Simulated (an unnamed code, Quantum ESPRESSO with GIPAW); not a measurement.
## SiS2: NMR parameters from first principles

Wanted: NMR shieldings and quadrupolar couplings for each site of SiS2.

Method: DFT, PBEsol, plane-wave PAW (pslibrary 1.0.0 recipes), scalar-relativistic, GIPAW; a patched development version of the program, in Quantum ESPRESSO with GIPAW 8.0dev (patched build).

## (1) The starting structure

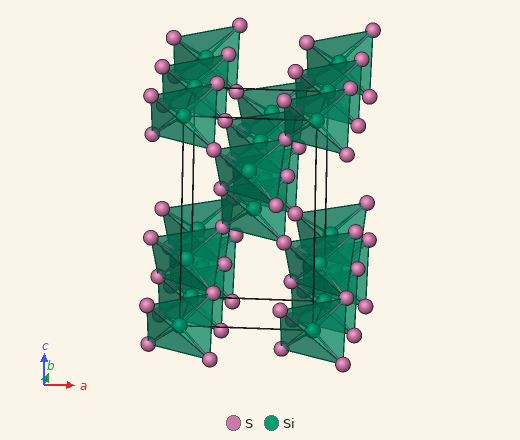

The cell as given, slightly off an axis (sulfur pink, silicon teal). 1×2×1 cells are drawn. This picture shows the conventional cell, with its axes. Some periodic images of atoms are drawn too.

The cell is an entry of the Crystallography Open Database; it need not be the form that is stable at ambient conditions.

## (2) The SCF step

GIPAW is a response on top of the ground state, so the wavefunctions come first. Their errors pass straight into the induced current, hence the tight threshold. No empty states are asked for: the response is solved without them. The mesh has a spacing of 0.28 Å⁻¹ at most. The PAW files were made with ld1.x from the pslibrary 1.0.0 recipes, with GIPAW reconstruction switched on.

File scf.in:

```
&control
  calculation = 'scf'
  prefix = 'x'
  outdir = './tmp/'
  pseudo_dir = './'
/
&system
  ibrav = 0
  nat = 6
  ntyp = 2
  ecutwfc = 55
  ecutrho = 330
  nbnd = 16
/
&electrons
  conv_thr = 1.0d-10
  mixing_beta = 0.7
  electron_maxstep = 100
/
ATOMIC_SPECIES
  S 32.060 S.pbesol-n-kjpaw_psl.1.0.0-gipaw.UPF
  Si 28.085 Si.pbesol-n-kjpaw_psl.1.0.0-gipaw.UPF
CELL_PARAMETERS angstrom
  -2.71000000 2.71000000 4.35900000
  2.71000000 -2.71000000 4.35900000
  2.71000000 2.71000000 -4.35900000
ATOMIC_POSITIONS crystal
  S 0.10220000 0.62500000 0.97720000
  S 0.87500000 0.89780000 0.52280000
  S 0.64780000 0.12500000 0.02280000
  S 0.37500000 0.35220000 0.47720000
  Si 0.75000000 0.25000000 0.50000000
  Si 0.00000000 0.00000000 0.00000000
K_POINTS automatic
  6 6 6 0 0 0
```

On the command line:

```sh
> mpirun -np 2 pw.x -nk 2 -in scf.in > scf.out
```

Output:

```text
using ibrav=0 with symmetry is DISCOURAGED, use correct ibrav instead

     bravais-lattice index     =            0
     lattice parameter (alat)  =      10.9684  a.u.
     unit-cell volume          =     864.1359 (a.u.)^3
     number of atoms/cell      =            6
     number of atomic types    =            2
     number of electrons       =        32.00
     number of Kohn-Sham states=           16
     kinetic-energy cutoff     =      55.0000  Ry
     charge density cutoff     =     330.0000  Ry
     scf convergence threshold =      1.0E-10
     mixing beta               =       0.7000
     number of iterations used =            8  plain     mixing
     Exchange-correlation= SLA-PW-PSX-PSC
                           (   1   4  10   8   0   0   0)
[...]
S                 6.00    32.06000     S ( 1.00)
     Si                4.00    28.08500     Si( 1.00)

      8 Sym. Ops. (no inversion) found ( 4 have fractional translation)
[...]
number of k points=    30
[...]
Dense  grid:    87551 G-vectors     FFT dimensions: (  64,  64,  64)

     Smooth grid:    47547 G-vectors     FFT dimensions: (  60,  60,  54)

     Initial potential from superposition of free atoms

     starting charge      31.9988, renormalised to      32.0000
     Starting wfcs are   24 randomized atomic wfcs

     Self-consistent Calculation

     iteration #  1     ecut=    55.00 Ry     beta= 0.70
     Davidson diagonalization with overlap
     ethr =  1.00E-02,  avg # of iterations =  2.0

     Threshold (ethr) on eigenvalues was too large:
     Diagonalizing with lowered threshold

     Davidson diagonalization with overlap
     ethr =  6.65E-04,  avg # of iterations =  2.1

     total energy              =    -351.47566551 Ry
     estimated scf accuracy    <       0.19579581 Ry

     iteration #  2     ecut=    55.00 Ry     beta= 0.70
     Davidson diagonalization with overlap
     ethr =  6.12E-04,  avg # of iterations =  2.3

     total energy              =    -351.52237615 Ry
     estimated scf accuracy    <       0.04745661 Ry

     iteration #  3     ecut=    55.00 Ry     beta= 0.70
[...]
total energy              =    -351.53000556 Ry
     estimated scf accuracy    <       0.00133994 Ry

[...]
total energy              =    -351.53088926 Ry
[...]
iteration # 12     ecut=    55.00 Ry     beta= 0.70
     Davidson diagonalization with overlap
     ethr =  1.38E-11,  avg # of iterations =  2.0

     total energy              =    -351.53088926 Ry
     estimated scf accuracy    <          9.0E-10 Ry

     iteration # 13     ecut=    55.00 Ry     beta= 0.70
     Davidson diagonalization with overlap
     ethr =  2.81E-12,  avg # of iterations =  2.9

     End of self-consistent calculation
     [one-electron energies left out]

!    total energy              =    -351.53088926 Ry
     total all-electron energy =     -4346.850661 Ry
     estimated scf accuracy    <          2.0E-11 Ry

     The total energy is the sum of the following terms:
     one-electron contribution =       1.53282735 Ry
     hartree contribution      =      14.90183673 Ry
     xc contribution           =     -32.49240644 Ry
     ewald contribution        =     -86.82237210 Ry
     one-center paw contrib.   =    -248.65077481 Ry

     convergence has been achieved in  13 iterations
[...]
JOB DONE.
```

It converged in 13 cycles to an estimated accuracy of 2e-11 Ry, on 30 irreducible k-points.

## (3) Magnetic response

A uniform field breaks periodicity, so gipaw.x applies it as a wave of small q and takes the limit. It solves for the first-order states, builds the induced current and gets the field at each nucleus by Biot–Savart; the PAW spheres add what the smooth waves miss near the nuclei. pawproj makes the reconstruction use the PAW data sets' own projectors.

File nmr.in:

```
&inputgipaw
  job = 'nmr'
  prefix = 'x'
  tmp_dir = './tmp/'
  restart_mode = 'from_scratch'
  verbosity = 'low'
  q_gipaw = 0.01
  spline_ps = .true.
  conv_threshold = 1.0d-14
  use_nmr_macroscopic_shape = .false.
  pawproj(1) = .true.
  pawproj(2) = .true.
/
```

On the command line:

```sh
> mpirun -np 2 gipaw.x -in nmr.in > nmr.out
```

Output:

```text
[banner, memory and clock lines left out]
[a note of our patched build left out]

     Parallelizing q-star over 1 images

     IMPORTANT: XC functional enforced from input :
     Exchange-correlation= PBESOL
                           (   1   4  10   8   0   0   0)
     Any further DFT definition will be discarded
     Please, verify this is what you really want
[...]
alpha_pv=     28.7663 eV

     spline_ps is .false., expect some extrapolation errors

     q-space interpolation up to    66.00 Rydberg

     GIPAW job: nmr
     NMR macroscopic correction: no
[...]
Computing the magnetic susceptibility     isolve=0    ethr=  0.1000E-13
     Starting from scratch
     k-point #    1 of    30      pool #  1
[...]
End of magnetic susceptibility calculation

     f-sum rule (1st term):
           -34.2444          0.0000          0.0000
            -0.0000        -34.2444          0.0000
             0.0000          0.0000        -34.2303

     f-sum rule (2nd term):
            -0.4719         -0.0000         -0.0000
            -0.0000         -0.4719          0.0000
            -0.0000         -0.0000         -0.4861

     f-sum rule (should be   -34.7164):
           -34.7163          0.0000          0.0000
            -0.0000        -34.7163          0.0000
             0.0000          0.0000        -34.7165

[... susceptibilities left out ...]
     Contributions to the NMR chemical shifts: -------------------------------

     Macroscopic shape contribution in ppm:                    0.00
             0.0000          0.0000          0.0000
             0.0000          0.0000          0.0000
             0.0000          0.0000          0.0000

     Core contribution in ppm:

     Atom  1  S   pos: (  0.700351  0.212160 -0.187751)  core sigma:         978.84
     Atom  2  S   pos: (  0.254741  0.233450  0.938755)  core sigma:         978.84
     Atom  3  S   pos: ( -0.233450  0.254741  0.563253)  core sigma:         978.84
     Atom  4  S   pos: (  0.212160  0.233450  0.187751)  core sigma:         978.84
     Atom  5  Si  pos: (  0.000000  0.466901  0.375502)  core sigma:         836.91
     Atom  6  Si  pos: (  0.000000  0.000000  0.000000)  core sigma:         836.91

     Bare contribution in ppm:

     Atom  1  S   pos: (  0.700351  0.212160 -0.187751)  bare sigma:          16.64
[...]
Atom  2  S   pos: (  0.254741  0.233450  0.938755)  bare sigma:          16.64
[...]
Atom  3  S   pos: ( -0.233450  0.254741  0.563253)  bare sigma:          16.64
[...]
Atom  4  S   pos: (  0.212160  0.233450  0.187751)  bare sigma:          16.64
[...]
Atom  5  Si  pos: (  0.000000  0.466901  0.375502)  bare sigma:         -29.75
[...]
Atom  6  Si  pos: (  0.000000  0.000000  0.000000)  bare sigma:         -29.75
[...]
Diamagnetic contribution in ppm:

     Atom  1  S   pos: (  0.700351  0.212160 -0.187751)  dia sigma:          -5.52
[...]
Atom  2  S   pos: (  0.254741  0.233450  0.938755)  dia sigma:          -5.52
[...]
Atom  3  S   pos: ( -0.233450  0.254741  0.563253)  dia sigma:          -5.52
[...]
Atom  4  S   pos: (  0.212160  0.233450  0.187751)  dia sigma:          -5.52
[...]
Atom  5  Si  pos: (  0.000000  0.466901  0.375502)  dia sigma:           1.63
[...]
Atom  6  Si  pos: (  0.000000  0.000000  0.000000)  dia sigma:           1.63
[...]
Paramagnetic contribution in ppm:

     Atom  1  S   pos: (  0.700351  0.212160 -0.187751)  para sigma:        -691.67
[...]
Atom  2  S   pos: (  0.254741  0.233450  0.938755)  para sigma:        -691.67
[...]
Atom  3  S   pos: ( -0.233450  0.254741  0.563253)  para sigma:        -691.67
[...]
Atom  4  S   pos: (  0.212160  0.233450  0.187751)  para sigma:        -691.67
[...]
Atom  5  Si  pos: (  0.000000  0.466901  0.375502)  para sigma:        -520.18
[...]
Atom  6  Si  pos: (  0.000000  0.000000  0.000000)  para sigma:        -520.18
[...]
Paramagnetic US occ-occ contribution in ppm:

     Atom  1  S   pos: (  0.700351  0.212160 -0.187751)  para_oo sigma:          -2.29
[...]
Atom  2  S   pos: (  0.254741  0.233450  0.938755)  para_oo sigma:          -2.29
[...]
Atom  3  S   pos: ( -0.233450  0.254741  0.563253)  para_oo sigma:          -2.29
[...]
Atom  4  S   pos: (  0.212160  0.233450  0.187751)  para_oo sigma:          -2.29
[...]
Atom  5  Si  pos: (  0.000000  0.466901  0.375502)  para_oo sigma:          -2.36
[...]
Atom  6  Si  pos: (  0.000000  0.000000  0.000000)  para_oo sigma:          -2.36
[...]
Paramagnetic US L_R Q_R contribution in ppm:

     Atom  1  S   pos: (  0.700351  0.212160 -0.187751)  para_lq sigma:         124.90
[...]
Atom  2  S   pos: (  0.254741  0.233450  0.938755)  para_lq sigma:         124.90
[...]
Atom  3  S   pos: ( -0.233450  0.254741  0.563253)  para_lq sigma:         124.90
[...]
Atom  4  S   pos: (  0.212160  0.233450  0.187751)  para_lq sigma:         124.90
[...]
Atom  5  Si  pos: (  0.000000  0.466901  0.375502)  para_lq sigma:          25.73
[...]
Atom  6  Si  pos: (  0.000000  0.000000  0.000000)  para_lq sigma:          25.73
[...]
Total NMR chemical shifts in ppm: ---------------------------------------
     (adopting the Simpson convention for anisotropy and asymmetry)-----------

     Atom  1  S   pos: (  0.700351  0.212160 -0.187751)  Total sigma:         420.90
           458.2675          0.0000         61.4110
             0.0000        354.7596          0.0000
            -0.6526          0.0000        449.6708

     S       1    anisotropy:    -99.21    eta:    0.9278
[...]
Atom  2  S   pos: (  0.254741  0.233450  0.938755)  Total sigma:         420.90
[... its tensor is left out ...]
     Atom  3  S   pos: ( -0.233450  0.254741  0.563253)  Total sigma:         420.90
[... its tensor is left out ...]
     Atom  4  S   pos: (  0.212160  0.233450  0.187751)  Total sigma:         420.90
[... its tensor is left out ...]
     Atom  5  Si  pos: (  0.000000  0.466901  0.375502)  Total sigma:         311.97
           291.6831         35.0947         -0.0000
           -35.0947        291.6831         -0.0000
            -0.0000         -0.0000        352.5545

     Si      5    anisotropy:     60.87    eta:    0.0000
[...]
Atom  6  Si  pos: (  0.000000  0.000000  0.000000)  Total sigma:         311.97
[... its tensor is left out ...]
```

The f-sum rule is met to 1.0e-4 of 34.7 (2.9e-4 %). Converged shieldings require that this miss be small, but a small miss does not prove them.

From the symmetric part of each tensor, with principal values σ11 ≤ σ22 ≤ σ33: σ_iso is their mean, the span is σ33 − σ11 and the skew 3(σ_iso − σ22)/span. (gipaw.x prints an anisotropy in another convention.)

```
site  atom no.  atoms in cell  σ_iso (ppm)  span (ppm)   skew
   S         1              4        420.9       129.9  -0.06
  Si         5              2        312.0        60.9   1.00
```

The macroscopic shape term is switched off. For a spherical sample the valence susceptibility of this run would add about 9 ppm to every site, a rough estimate, since the susceptibility converges slowly and lacks part of the PAW terms. Differences within the crystal don't depend on it, but shieldings of different compounds can't be compared to better than a few ppm without it.

An axis of order three or more runs through Si, so two principal values coincide and the skew is ±1. In this run the largest span is that of S (site symmetry 2), with principal values 354.8, 423.3 and 484.7 ppm.

How the isotropic values are made up (ppm). The core part is that of the free atom's core; bare is the current of the smooth valence states; the last two are what the PAW spheres add to the diamagnetic and the paramagnetic current:

```
site   core   bare  reconstruction, dia  reconstruction, para
   S  978.8   16.6                 -5.5                -569.1
  Si  836.9  -29.7                  1.6                -496.8
```

## (4) Electric field gradients

33S has a quadrupole moment, which couples to the field gradient and broadens the lines. The gradient is a property of the ground-state density and needs no response; it is taken from a second code that counts the whole PAW charge. C_Q = eQV_zz/h, with Q = -0.0694 barn for 33S.

This step: DFT, PBEsol, plane-wave PAW, default files (PAW set soft_2), scalar-relativistic, field gradients (unnamed code), on the same atoms.

The gradients were asked for in a first single point on this cell, whose log ends:

```text
[... set-up, SCF cycles and energies left out ...]
--- PAW observables at the nuclei: V_zz in 10²¹ V/m², potentials from the cell's mean, atoms counted from 1 ---
  atom   1  S  V_zz =   -13.123885   η = 0.8315   by run symmetry: allowed   C_q = +22.0230 MHz
  atom   2  S  V_zz =   -13.123885   η = 0.8315   by run symmetry: allowed   C_q = +22.0230 MHz
  atom   3  S  V_zz =   -13.123885   η = 0.8315   by run symmetry: allowed   C_q = +22.0230 MHz
  atom   4  S  V_zz =   -13.123885   η = 0.8315   by run symmetry: allowed   C_q = +22.0230 MHz
  atom   5  Si V_zz =    +0.692412   η = 0.0000   by run symmetry: allowed
  atom   6  Si V_zz =    +0.692412   η = 0.0000   by run symmetry: allowed
--- Band table (eV; the first three rows and the last of 30) ---
  k-point 0: bands = ["-10.3480", "-7.8713", "-7.8713", "-7.3763", "-4.3952", "-0.9224", "-0.9224", "-0.2980", "-0.1357", "0.5949", "2.0311", "2.4947", "2.4947", "3.5621", "3.5621", "3.8994", "6.8598", "8.0912", "8.1850", "9.6003", "9.6003", "10.1347"]
  k-point 1: bands = ["-10.1991", "-8.0965", "-7.9236", "-7.4661", "-4.1632", "-1.5398", "-0.7850", "0.0475", "0.4443", "0.4930", "2.2945", "2.5163", "2.5265", "3.1051", "3.4751", "3.6064", "7.2360", "8.5195", "8.5611", "9.4059", "9.6175", "10.3346"]
  k-point 2: bands = ["-9.7837", "-8.5966", "-7.9956", "-7.7152", "-3.6184", "-2.2741", "-0.3616", "0.2830", "0.3339", "1.2829", "1.7707", "2.5496", "2.9491", "3.0764", "3.5083", "3.5630", "7.6974", "8.1709", "8.7183", "9.0663", "9.7292", "9.7426"]
  k-point 29: bands = ["-9.2279", "-9.2279", "-7.9779", "-7.9779", "-2.6182", "-2.6182", "-0.0510", "-0.0510", "1.5912", "1.5912", "2.0367", "2.0367", "2.1387", "2.1387", "3.7626", "3.7626", "7.3440", "7.3440", "7.3675", "7.3675", "9.8945", "9.8945"]

[the lines on potentials at the nuclei are left out]
```

The job ended after 4.7 s (2 threads of Arm Neoverse V2, shared host; peak memory 0.38 GiB).

The same from gipaw.x, job efg, which warns that it leaves out the neighbours' augmentation charge. V_zz in 10²¹ V/m²:

```
site  unnamed  gipaw.x  η_Q, first  η_Q, second
   S  -13.124  -12.954        0.83         0.83
  Si    0.692    0.694        0.00         0.00
```

Gradients over 0.05 agree within 2 %.

The coupling of 33S on S (spin 3/2, C_Q 22.02 MHz) is strong: ν_Q = 3C_Q/[2I(2I−1)] reaches 36 % of the Zeeman splitting at 9.4 T. Second-order theory fails there; such lines are recorded static at high field, or by NQR.

## (5) NMR parameters by site

Covalently bonded atoms count as neighbours within 1.18 times the sum of their radii. Otherwise a cation's neighbours lie within 1.2 times its shortest bond (1.3 for large cations, each anion's radius taken off where they differ), and an anion's are the cations that count it.

```
site  atom no.  atoms in cell  surroundings  bonds (Å)  σ_iso (ppm)  C_Q (MHz)   η_Q
   S         1              4  bound to Si2      2.131        420.9       22.0  0.83
  Si         5              2          SiS4      2.131        312.0          -     -
```

## (6) What the settings change

Each row names what was changed: another mesh tests the sampling of the zone.

Changes of σ_iso (ppm) against the run above (PBEsol, cutoffs 55 and 330 Ry, mesh 6×6×6).

```
                           run  f-sum miss     S    Si
mesh 4×4×4 (coarse on purpose)       0.013  -6.4  -1.2
```

## (7) Results

```yaml
29si_shielding_without_shape_term: 312.0 ppm
33s_shielding_without_shape_term: 420.9 ppm
33s_size_of_c_q: 22.02 MHz
```

29Si has one site (SiS4), with isotropic shielding 312.0 ppm (shape term left out). A shift needs a reference, δ = σ_ref − σ, fixed on measured compounds; for 29Si of this kind at this level too few were at hand, or they scattered too widely about a line, so none is given. A finer mesh and a higher cutoff were not carried through on these files. The cheaper run with mesh 4×4×4 is off by 1.2 ppm on Si, and by 6.4 ppm at most. This build of gipaw.x prints that it is not audited and that its numbers are no references by themselves. It also reports spline_ps as false although the input sets it; why was not traced. 1 further run of this session failed or came with warnings and is not shown (1 stopped by an error).

[Banner, clock, file and message-heading lines were taken out of the pw.x and gipaw.x logs.]

[Logs are printed without paths, hosts, clocks, repeated set-up lines and the standing remarks that a program may print on its own settings, such as how far it seeks lower states.]

[Hosts, paths, dates, database ids (printed as entryN), source tags and the programs' standing remarks are cut or masked in the printed files.]

[Where no reference line passes its bar on scatter, no shift is given, so a measured shift of this compound may stand uncompared.]
